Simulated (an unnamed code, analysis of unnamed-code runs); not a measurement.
# Charge state +1 of Si_i (4-fold void) in SiC (F-43m), part 2 of 2

One charge state (+1) of a self-interstitial in SiC (F-43m), run in a cell of 54 host atoms with 1 Si put in.

unnamed code; plane-wave PAW DFT, PBE; relaxation and single points of a defect supercell at fixed charge in a uniform background.

So far. Step 2 (Relaxing the atoms, PBE): Among the atoms that came to bonding distance: Si21–Si5 2.41 Å (from 3.10); Si21–Si23 2.26 Å (from 3.10); Si21–Si35 2.41 Å (from 3.10).

## Step 3: Levels and charges at this geometry

Level of this step: plane-wave PAW DFT, PBE; single point of a charged defect supercell on the structure relaxed with PBE; PAW set soft_1 (unnamed code).

The relaxed structure is kept and the sampling changed to a 2×2×2 shifted mesh. This run also reports how far each state near the gap is spread, and the spin density at the nuclei.

The sampling is now a 2×2×2 shifted mesh.

File qp1_M1.point/input.yaml:

```yaml
crystal:
  checkpoint: "../qp1_M1.relax_smeared.run"
  host: checkpoint
total_charge: 1
basis:
  ecutwfc: 420
  xc_grid: 2
hamiltonian:
  xc: pbe
  pseudopotentials: { kind: paw, paw: { folder: soft_1 } }
kpoints:
  mp_grid: { grid: [2, 2, 2], shift: [0.5, 0.5, 0.5] }
magnetization:
  spin_polarized: true
  initial_magnetization: 1
  spin_locking: { lock_magnetization: hard }
scf:
  occupations: { method: fermi_dirac, width: 0.01 }
  max_iter: 60
output:
  forces: true
  eigenvalues: true
  charged_corrections:
    epsilon: 7.06
    static_epsilon: 10.43
    defect_position: [0.25, 0.916667, 0.25]
  eigenstates: { localisation: true }
  populations: true
  efg: {}
  band_densities: [{ bands: [v1, v1] }, { bands: [c1, c1] }]
  write_density: true
  write_potential: true
  volumetric_format: npy
  elf: true
checkpoint:
  read: "../qp1_M1.relax_smeared.run"
  write: "../qp1_M1.point.run"
  compress: false
  write_wavefunctions: false
  write_every: 100000
```

On the command line:

```bash
dft run input.yaml --threads 4 --pin off --max-ram 7536MiB --backend cpu --events-out ev --progress --plain --runs-dir out
```

Numbers of over 12 decimals in the logs are rounded to 6 here.

Log:

```text
[...]
Warning: at least one further symmetry operation maps every atom of the structure, as the run holds it, onto an atom to within 2.66e-5 (fractional), and is not used: no operation is sought that the atoms, as the run holds them, miss by more than 2.00e-5, [...]
crystal.checkpoint: the structure is that of <dir>, a `relax` run, at its step 11: its result, under pbe at a charge of 1 e; 55 atoms read, 0 with a starting moment; crystal.structure_sha256 for this input is
[...]
Crystal: 55 atoms, lattice volume = 566.950 Å³
Basis set: ecut = 420 eV, 11017 PW (Γ), exchange–correlation on 128×128×128 points (8 copies of the dense FFT grid, shifted against one another)
Bands: 165, of which v1, the nominal top of the filled ones, is band 110 counted from 1 (109 counted from 0)
Symmetry: 1 space group operations
[...]
k-points: 4 of 8 (time reversal used)
[...]
Starting moments: Σ|m| = 1 μB on 55 of 55 sites; this step starts from the density that it was given
[...]
iter 1 solved again at ethr=3.94e-4 eV; its pass at ethr=3.10e-3 eV (dr2=8.64e-1 eV) is discarded
[...]
SCF iter  10: F=-24591.078996 eV  HF=-24591.078996 eV  |F-HF|=7.64e-11  |Δ(HF+E_count)|=  9.35e-10  Δρ=1.70e-7 (↑1.01e-7 ↓1.70e-7)  dr2=3.93e-10  dr2_m=4.75e-11  M=1.000 μB ∫|m|=1.039 μB  ethr=2.73e-12  ⟨swp⟩=7.5  Hψ=6111  notcnv=0
SCF 1 converged in 10 iterations: F = -24591.078996 eV  dr2 = 3.93e-10
[...]
SCF converged after 10 iterations
Stability checked in part: among states of this total moment the steps that led to this state did not find it unstable. No probe was made; neither looks for a lower state of another moment (fixed_total_moment; see scf.lower_state_search)
Magnetization: 1.0000 μB (110.0000 up, 109.0000 down)
Absolute magnetization: 1.0401 μB (∫|ρ↑−ρ↓|, with the PAW one-centre terms)
[...]
Per-site moments (μB) at R_I (Å): [(0.00268465, 0.774837), (0.023709, 0.774837), (0.00721434, 0.772589), [... 52 left out ...]
Free energy (F): -24591.078996 eV
[...]
Internal energy: -24591.078996 eV  (E = F + TS)
E sigma→0 (E₀):  -24591.078996 eV
Entropy (-TS):   -0.000000 eV (-0.000 meV/atom)
Fermi energy:    10.895876 (↑ 11.405964, ↓ 10.684138) eV
[...]
--- Forces (eV/Å), atoms counted from 1 ---
  atom   1  Si    -0.14058881     0.09897521    -0.19579985
  atom   2  C      0.00943393    -0.01422355     0.15139539
  atom   3  Si     0.32165223    -0.12428164    -0.21459797
  atom   4  C      0.59326581    -0.58540592    -0.11228156
  [... 11 atoms left out ...]
  atom  16  C      0.04003768     0.03898925    -0.12388216
  [... 2 atoms left out ...]
  atom  19  Si    -0.35098855    -0.34991150    -0.08930313
  atom  20  C      0.14548440     0.14452449     0.41121171
  [... 11 atoms left out ...]
  atom  32  C     -0.01490898     0.00887214     0.15072030
  atom  33  Si    -0.12729996     0.32341718    -0.21568470
  atom  34  C     -0.58511564     0.59468093    -0.11381385
  [... 20 atoms left out ...]
  atom  55  Si    -0.11975677    -0.12048094     0.15412479
  max |Σ_I F_I| component: 2.22e-6 eV/Å
--- PAW observables at the nuclei: V_zz in 10²¹ V/m², potentials from the cell's mean, atoms counted from 1 ---
  [... 2 lines on atoms farther from the defect left out ...]
  atom   2  C  V_zz =    -0.470329   η = 0.2670   by run symmetry: allowed
            electrostatic potential = -418.559735 V   contact ρ = 868.093290 e/Å³   contact ρ_s (e/Å³): all electrons +0.068032, valence +0.089391
  atom   3  Si V_zz =    +4.227506   η = 0.3366   by run symmetry: allowed
[...]
atom   4  C  V_zz =    -1.351592   η = 0.3239   by run symmetry: allowed
[...]
atom  16  C  V_zz =    -0.112316   η = 0.9217   by run symmetry: allowed
[...]
atom  19  Si V_zz =    -3.236863   η = 0.0979   by run symmetry: allowed
[...]
atom  20  C  V_zz =    +1.076119   η = 0.4435   by run symmetry: allowed
[...]
atom  32  C  V_zz =    -0.470417   η = 0.2677   by run symmetry: allowed
[...]
atom  33  Si V_zz =    +4.225732   η = 0.3361   by run symmetry: allowed
[...]
atom  34  C  V_zz =    -1.351549   η = 0.3237   by run symmetry: allowed
[...]
atom  55  Si V_zz =    +7.279285   η = 0.6439   by run symmetry: allowed
[...]
--- Charged-cell corrections in eV (Makov–Payne, q = +1.000 e, ε = 7.060 of the electrons, 10.430 with the ions) ---
[...]
E_corr1          = +0.355884  (monopole, q²α_M/2εL)
  F Makov-Payne    = n/a  (the rows are of the electrons' constant alone; dft place-levels tells what screens the charge)
[...]
--- Band table (eV; the first three rows and the last of 8) ---
[...]
[... further k-points left out ...]
--- Löwdin populations: 55 sites ---
  site symbol       q [e]    m [muB]
     0     Si      2.9973     0.0028
     1      C      4.8938     0.0364
     2     Si      3.0002     0.0160
     3      C      4.8555     0.0298
  [... 11 atoms left out ...]
    15      C      4.9137     0.0197
  [... 2 atoms left out ...]
    18     Si      2.9903     0.0052
    19      C      4.9185     0.0214
  [... 11 atoms left out ...]
    31      C      4.8938     0.0364
    32     Si      3.0002     0.0160
    33      C      4.8555     0.0298
  [... 20 atoms left out ...]
    54     Si      3.1697     0.2090
  spilling = 0.010918 (of n_electrons = 219.000000)
--- Band densities, each state counted as filled ---
  window                                       electrons  max residual (eV)  cut levels
  bands: [v1, v1]                    1.000000 + 1.000000             2.3e-4           0
  bands: [c1, c1]                    1.000000 + 1.000000             2.1e-4           0
```

Elapsed: 2.3 min, on 4 threads of Arm Neoverse N1, shared host; peak memory 2.2 GiB.

Under PBE at a 2×2×2 shifted mesh the largest force component on this structure is 0.59 eV/Å, so it isn't at rest in these settings.

States next to the filling edge at the first k-point, on the run's own zero (eigenstates.tsv). The participation number counts the atoms that a state is spread over, of 55; bands count from 0.

| spin | band | energy (eV) | occupation | participation | largest share on | share |
| --- | --- | --- | --- | --- | --- | --- |
| down | 103 | 8.882 | 1.00 | 36.9 | C22 | 0.06 |
| down | 104 | 8.906 | 1.00 | 40.4 | C44 | 0.04 |
| down | 105 | 8.990 | 1.00 | 28.4 | C24 | 0.09 |
| down | 106 | 9.408 | 1.00 | 36.9 | C14 | 0.05 |
| down | 107 | 9.440 | 1.00 | 38.6 | C44 | 0.04 |
| down | 108 | 10.437 | 1.00 | 19.4 | Si21 | 0.15 |
| down | 109 | 10.831 | 0.00 | 17.5 | Si55 | 0.16 |
| down | 110 | 12.107 | 0.00 | 48.5 | Si19 | 0.04 |
| down | 111 | 12.110 | 0.00 | 49.2 | Si15 | 0.03 |
| down | 112 | 12.297 | 0.00 | 46.3 | Si9 | 0.04 |
| down | 113 | 12.600 | 0.00 | 46.2 | Si55 | 0.06 |
| up | 104 | 8.891 | 1.00 | 40.6 | C44 | 0.04 |
| up | 105 | 8.966 | 1.00 | 29.0 | C24 | 0.09 |
| up | 106 | 9.394 | 1.00 | 36.7 | C14 | 0.05 |
| up | 107 | 9.423 | 1.00 | 38.1 | C48 | 0.05 |
| up | 108 | 10.182 | 1.00 | 19.3 | Si21 | 0.15 |
| up | 109 | 10.541 | 1.00 | 17.5 | Si55 | 0.16 |
| up | 110 | 12.072 | 0.00 | 48.3 | Si19 | 0.04 |
| up | 111 | 12.087 | 0.00 | 49.3 | Si15 | 0.03 |
| up | 112 | 12.264 | 0.00 | 45.6 | Si9 | 0.04 |
| up | 113 | 12.565 | 0.00 | 45.1 | Si55 | 0.06 |
| up | 114 | 12.601 | 0.00 | 50.2 | Si55 | 0.04 |

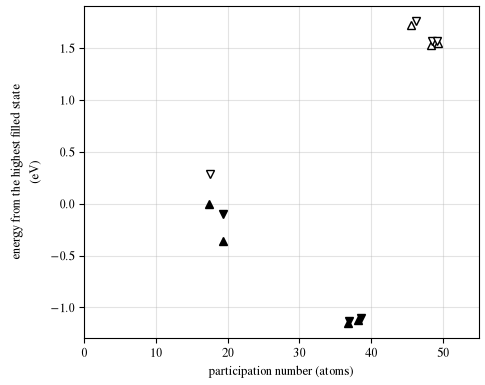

States next to the filling edge at the first k-point: energy against spread. Filled marks are occupied, open marks empty; triangles up and down are the spins.

Löwdin populations of the atoms near the centre, and their excess over far atoms of the same element, which can also hold differences between inequivalent host sites (the log counts sites from 0):

| atom | distance from the centre (Å) | electrons | excess |
| --- | --- | --- | --- |
| Si55 | 0.79 | 3.170 | 0.184 |
| Si33 | 1.89 | 3.000 | 0.014 |
| Si3 | 1.90 | 3.000 | 0.014 |
| Si19 | 2.07 | 2.990 | 0.004 |
| C34 | 2.12 | 4.855 | -0.058 |
| C4 | 2.13 | 4.855 | -0.058 |
| C32 | 2.25 | 4.894 | -0.020 |
| C2 | 2.26 | 4.894 | -0.020 |

The largest moments in the atoms' spheres: Si55 0.05, Si21 0.05, C2 0.02, C32 0.02, C6 0.02, C36 0.02 μB.

Isotropic hyperfine couplings from the contact spin densities (Fermi contact term with core polarisation, no dipolar part), the largest:

| atom | isotope | distance from the centre (Å) | contact spin density (e/Å³) | A (MHz) |
| --- | --- | --- | --- | --- |
| Si55 | 29Si | 0.79 | 2.84 | -374.0 |
| Si21 | 29Si | 2.66 | 2.68 | -353.5 |
| Si3 | 29Si | 1.90 | 0.203 | -26.7 |
| Si33 | 29Si | 1.89 | 0.203 | -26.7 |
| Si5 | 29Si | 3.67 | 0.181 | -23.9 |
| Si35 | 29Si | 3.66 | 0.181 | -23.8 |
| C20 | 13C | 2.28 | 0.119 | 19.8 |
| C22 | 13C | 3.98 | 0.110 | 18.4 |
| Si19 | 29Si | 2.07 | 0.131 | -17.2 |
| C28 | 13C | 3.76 | 0.101 | 16.8 |

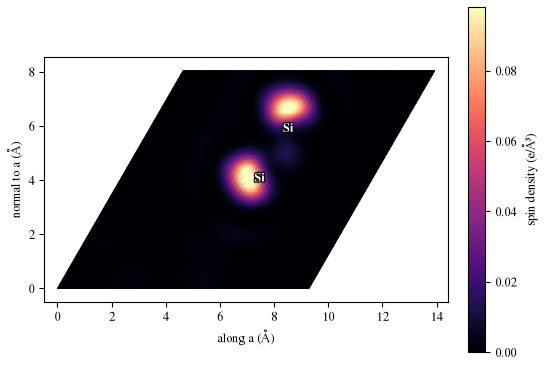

Spin density in the ac plane at fractional y = 0.917, through the centre, with atoms of Si within 0.45 Å of it.

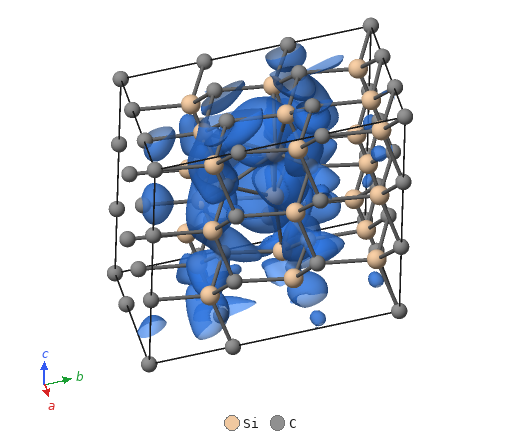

Surface of spin density = 0.0038 e/Å³, which holds about 70 % of the integral of its size. Bonds to atoms that aren't drawn are left out.

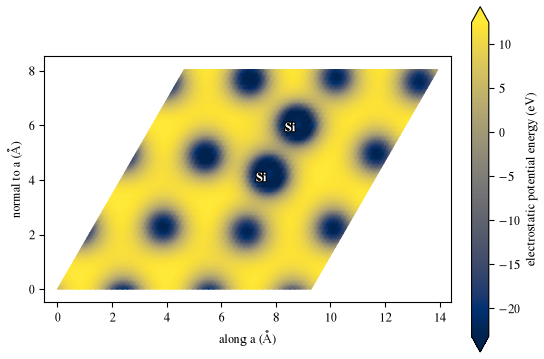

Electrostatic potential energy in the ac plane at fractional y = 0.917, through the centre, with atoms of Si within 0.45 Å of it. With pseudopotentials it is smooth inside the atoms' cores, unlike the true potential.

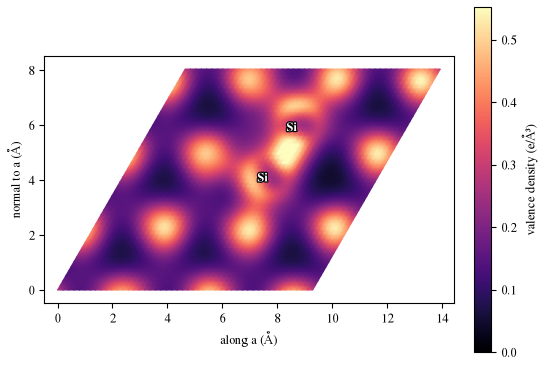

Valence density in the ac plane at fractional y = 0.917, through the centre, with atoms of Si within 0.45 Å of it. It is the smooth field of the valence electrons, not physical close to the nuclei.

From the caveats of place-levels on the PBE run of this state at a 2×2×2 shifted mesh, each cut to its opening words:

- charge +1 (1 μB): it parts from the run at its places by a charge that spreads by about 2.2 Å along one vector (1.3 Å or more is wide), by its potential at epsilon 7.06, taken [...]
- charge +1 (1 μB): its alignment with the host at atomic sites is doubtful: the mean over the far sites moves by -0.0521 eV from their farther parts to their nearer, more than [...]
- charge +1 (1 μB): the host's ions (past the first shell or, of a walk that freed a part, those that it held) aren't shown at rest: they stand up to 0.209 Å off their sites, 2.90 [...]
- charge +1 (1 μB): its moments are held at its close (magnetization.spin_locking), by a field of 0.064 eV a Bohr magneton, and its energy and levels are of the state that this [...]

## Step 4: Results

| Property | Result |
| --- | --- |
| charge | +1 |
| total moment | 1.00 μB, locked in the input |
| energy gained in the first finished relaxation of this state as set up | 8.57 eV, from the start as set up |
| largest displacement from the places given at the start | 1.12 Å |
| neighbours of Si55 | C 1.76, C 1.93, C 1.93, Si 2.12, Si 2.26, Si 2.41, Si 2.41 Å |
| correction by place-levels, image charge and alignment (PBE) | 0.53 eV |
| states at the filling edge | highest filled above lowest empty |

At charge +1 the cell relaxes by 8.57 eV from its start (a figure that depends in part on that start) in its first finished relaxation; after the last one (PBE) atoms stand up to 1.12 Å from the places given at the start. place-levels (PBE) holds charge +1 at 1 μB, and puts (+1/0) at 1.12 eV above the valence top, with a gap of 1.37 eV. The energy fell by 8.573 eV from the randomly displaced start; against the sites as typed, Si21 ends farthest off, by 1.12 Å, once the mean shift is taken out. Si55 ends 0.79 Å from where it was put, so the defect's name tells the start alone. Against a neutral run at the same places, place-levels reads the difference in charge as wide (2.22 Å where it is widest against the cell, wide from 1.31 Å); the carrier so read can be that of either run. Under PBE at a 2×2×2 shifted mesh, the highest filled level lies above the lowest empty one, over k-points or spin channels, under a smearing of 0.01 eV. Limits: PBE makes the gap too small and tends to spread out bound carriers; force components of up to 0.59 eV/Å remain in a run at the final settings.

[Logs are printed without paths, hosts, clocks, repeated set-up lines and the standing remarks that a program may print on its own settings, such as how far it seeks lower states.]

[Hosts, paths, dates, database ids (printed as entryN), source tags and the programs' standing remarks are cut or masked in the printed files.]

[A defect's name tells the site on which it was built; relaxed atoms can leave that site.]

[For some hosts the program warned that the k-mesh of the response run may be too coarse for force constants and the static dielectric constant; such warnings are not shown here.]
